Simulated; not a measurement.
**ZnSe: single-point calculation**

- system: ZnSe (R3m, 2 atoms in the cell)
- method: DFT LDA, scalar-relativistic, plane waves, PAW, no spin polarisation

The structure derives from a Materials Project entry. It belongs to a series of runs on one base structure; here: band edges of the strained film's bulk. Figures and captions count atoms from 1; the log counts them from 0 in places.

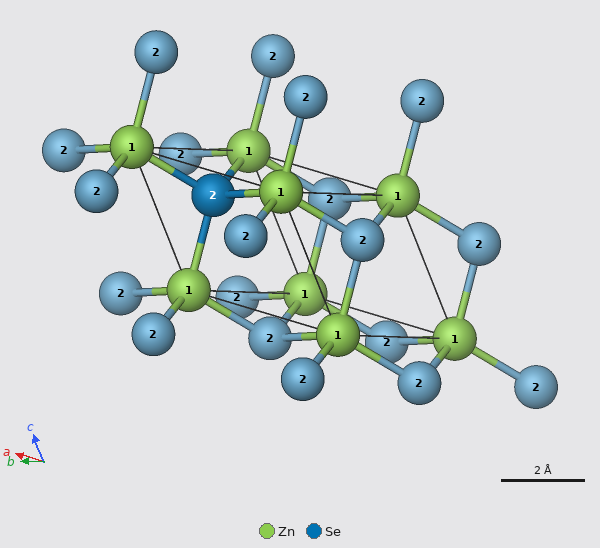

Figure 1. The structure as given in the input (ball-and-stick view of the reduced cell, seen at an oblique angle; neighbours outside the cell are drawn fainter; atoms are numbered from 1 in the order of the input).

### The input
```yaml
crystal:
  lattice:
    - [3.9803182923, 0.0, 0.0]
    - [-1.9901591462, 3.4470567491, 0.0002220011]
    - [0.0, 2.29824214, 3.1909505725]
  atoms:
    - { symbol: Zn, position: [-0.0010091058, -0.0020182115, 0.0030338293] }
    - { symbol: Se, position: [0.2510091058, 0.5020182115, 0.2469661707] }
basis:
  ecutwfc: 420
kpoints:
  mp_grid: { grid: [9, 9, 8] }
  band_path: { path: [VBM, CBM], npoints: 2 }
hamiltonian:
  xc: lda
scf:
  occupations: { method: gaussian, width: 0.02 }
output:
  forces: true
  stress: true
  eigenvalues: true
```

Machine: 4 threads of Arm Neoverse V1, 24 GiB of memory available, shared host.

Command:
```bash
dft run input.yaml --threads 4 --pin off --max-ram 8192MiB --backend cpu --events-out ev --progress --plain --runs-dir out
```

### The program's output
```
Engine: dft, aarch64-unknown-linux-gnu
Pseudopotentials: kind: paw
Pseudopotential: Zn, paw, valence charge 12, recommended cutoff 420 eV (normal), Zn.paw
Pseudopotential: Se, paw, valence charge 16, recommended cutoff 420 eV (normal), Se.paw
Functional definition: SPW92
  exchange = slater_x
  correlation = pw_c
Crystal: 2 atoms, lattice volume = 43.779 Å³
Basis set: ecut = 420 eV, 881 PW (Γ)
Bands: 18, of which v1, the nominal top of the filled ones, is band 14 counted from 1 (13 counted from 0)
Symmetry: 2 space group operations
Space group: Cm (ITA 8), of the structure as read, at distance tolerance 3.5e-5 Å
k-points: 185 of 648 (time reversal used)
Non-local potential: Zn, projectors of the file, l = 0: 2, l = 1: 2, l = 2: 3, l = 3: 1
Non-local potential: Se, projectors of the file, l = 0: 2, l = 1: 2, l = 2: 3, l = 3: 1
PAW form: soft (Blöchl's): semilocal exchange-correlation on the pseudo side does not see the compensation charge
PAW frozen core: Zn, regenerated for the run's functional, and the local potential with it (the file was generated under x = pbe(κ = 0.804, μ = 0.2195149727645171), c = pbe(β = 0.06672455060314922))
PAW frozen core: Se, regenerated for the run's functional, and the local potential with it (the file was generated under x = pbe(κ = 0.804, μ = 0.2195149727645171), c = pbe(β = 0.06672455060314922))
PAW one-centre angular grid: Zn, 590 points (default); XC on 64 Gauss nodes
PAW one-centre angular grid: Se, 590 points (default); XC on 64 Gauss nodes
Initial density: superposition of atomic densities (neutral atoms: chi_scale 0, normalization atom), corrected by the library's trained network
Initial wavefunctions: pseudopotential atomic-orbital guess
Functional: x = slater, c = lda
SCF iter   1: F=—  HF=-8630.848560 eV  |F-HF|=—  |Δ(HF+E_count)|=         —  Δρ=5.38e-3  dr2=7.27e-3  ethr=1.77e-3  ⟨swp⟩=6.0  Hψ=17666  notcnv=0
preconditioner: auto → none  [insulator: Δε(μ)=1.082 eV  Ē_g=12.046 eV  σ=0.020 eV  W_gap=1.00  n_scr=14 (ndim 8)  ℏωp=23.8 eV  f_vac=0.106  D(μ)=0.00/eV (n_scr^D=0)  ε∞_Penn≈4.9]
SCF iter   2: F=—  HF=-8630.846322 eV  |F-HF|=—  |Δ(HF+E_count)|=   2.24e-3  Δρ=2.03e-3  dr2=8.74e-4  ethr=2.60e-5  ⟨swp⟩=2.0  Hψ=7039  notcnv=0
SCF iter   3: F=—  HF=-8630.846218 eV  |F-HF|=—  |Δ(HF+E_count)|=   1.03e-4  Δρ=1.43e-3  dr2=3.91e-4  ethr=3.12e-6  ⟨swp⟩=2.0  Hψ=5545  notcnv=0
SCF iter   4: F=—  HF=-8630.846117 eV  |F-HF|=—  |Δ(HF+E_count)|=   1.01e-4  Δρ=2.62e-4  dr2=2.58e-5  ethr=1.40e-6  ⟨swp⟩=2.0  Hψ=4863  notcnv=0
SCF iter   5: F=—  HF=-8630.846106 eV  |F-HF|=—  |Δ(HF+E_count)|=   1.09e-5  Δρ=2.00e-5  dr2=1.85e-7  ethr=9.23e-8  ⟨swp⟩=2.0  Hψ=4810  notcnv=0
SCF iter   6: F=-8630.846106 eV  HF=-8630.846106 eV  |F-HF|=3.30e-8  |Δ(HF+E_count)|=   5.91e-8  Δρ=5.39e-6  dr2=8.19e-9  ethr=3.57e-10  ⟨swp⟩=5.9  Hψ=15378  notcnv=0
SCF 1 converged in 6 iterations: F = -8630.846106 eV  dr2 = 8.19e-9
  greatest PAW one-centre occupation: 1.000 electrons in one spin orbital (limit 2), on the Se atom at site 1 (counted from 0), in its partial waves of l = 2
NSCF: frozen V_eff on 68 k-points
NSCF: frozen V_eff on 68 k-points
NSCF: frozen V_eff on 68 k-points
NSCF: frozen V_eff on 8 k-points
NSCF: frozen V_eff on 5 k-points
NSCF: frozen V_eff on 5 k-points
NSCF: frozen V_eff on 5 k-points
NSCF: frozen V_eff on 5 k-points
NSCF: frozen V_eff on 5 k-points
NSCF: frozen V_eff on 5 k-points
NSCF: frozen V_eff on 3 k-points
SCF converged after 6 iterations
Free energy (F): -8630.846106 eV
Harris-Foulkes:  -8630.846106 eV  (|F-HF|=3.30e-8)
Internal energy: -8630.846106 eV  (E = F + TS)
E sigma→0 (E₀):  -8630.846106 eV
Fermi energy:    7.623125 eV
--- Per-component energies (eV) ---
  E_band       = -382.097918
  E_kinetic    = 251.750196
  E_local      = -4344.928571  (includes V_loc(G=0)·N_el)
  E_nonlocal   = 27.473099
  E_hartree    = 2010.211027
  E_xc         = -239.549391
  E_vxc        = -152.590867  (∫ρ·V_xc dr)
  E_paw        = -3583.083706  (= ΣΔE_a)
  E_vpaw       = -184.229076  (= ΣTr[D̂ρ^β])
  E_aug_tail   = -0.000958  (compensation charges beyond the density's cutoff)
  E_ewald      = -2756.492307
  E_core_change = 3.774504  (= ΣΔE_core)
  E_smearing   = -0.000000  (= −TS)
  E_closure    = 0.000000  (closes the sum)
  Σ components = -8630.846106   (vs F -8630.846106, Δ=0.00e0)
--- Forces (eV/Å), atoms counted from 1 ---
  atom   1  Zn     0.00000000    -0.00002024     0.00841247
  atom   2  Se    -0.00000000     0.00002066    -0.00840958
  max |Σ_I F_I| component: 2.89e-6 eV/Å
--- Stress (GPa, compression-positive) ---
       -1.547977       0.000000       0.000000
        0.000000      -1.550274      -0.000385
        0.000000      -0.000385       0.047472
  P = ⅓ Tr σ = -1.0169 GPa (-10.169 kbar)
--- Band table (eV; the first three rows and the last of 185) ---
  k-point 0: bands = ["-40.1360", "-40.1360", "-40.1320", "-40.1286", "-40.1286", "-6.5790", "0.1893", "0.1894", "0.1974", "0.5875", "0.5875", "6.9619", "6.9620", "7.0646", "8.1816", "12.6270", "12.6279", "12.8639"]
  k-point 1: bands = ["-40.1360", "-40.1360", "-40.1320", "-40.1286", "-40.1286", "-6.4666", "0.2009", "0.2069", "0.2070", "0.5857", "0.5857", "5.6640", "6.7893", "6.7893", "9.1866", "12.7443", "12.9055", "12.9062"]
  k-point 2: bands = ["-40.1360", "-40.1359", "-40.1320", "-40.1285", "-40.1285", "-6.1731", "0.2450", "0.2451", "0.2514", "0.5872", "0.5872", "3.8526", "6.4262", "6.4264", "9.5642", "13.2983", "13.2985", "13.5804"]
  k-point 184: bands = ["-40.1359", "-40.1357", "-40.1318", "-40.1286", "-40.1284", "-5.4281", "0.3084", "0.4060", "0.5538", "0.5555", "0.9138", "2.0648", "3.9079", "4.3112", "12.1278", "12.6532", "13.8302", "14.9161"]
```

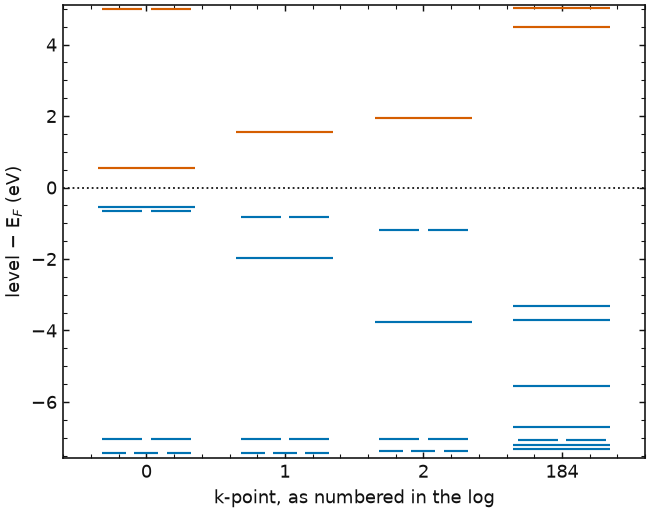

Figure 2. Kohn–Sham levels near the Fermi level (dotted) at the few k-points that the log prints; levels within 0.02 eV of each other stand side by side. Among these points the highest filled and lowest empty levels are 1.12 eV apart, which is the gap on the mesh.

### Results in brief

- outcome: converged
- space group (tolerance 0.01 Å): R3m (160)
- electrons treated: 28
- free energy: −8630.8461 eV
- Fermi energy: 7.623 eV
- gap on the k-point mesh: 1.12 eV
- gap on the band path: 1.12 eV
- pressure: −1.02 GPa
- largest force (length of the vector): 0.008 eV/Å
- wall time: 6.6 s (CPU time 24 s)
- peak memory: 0.46 GiB
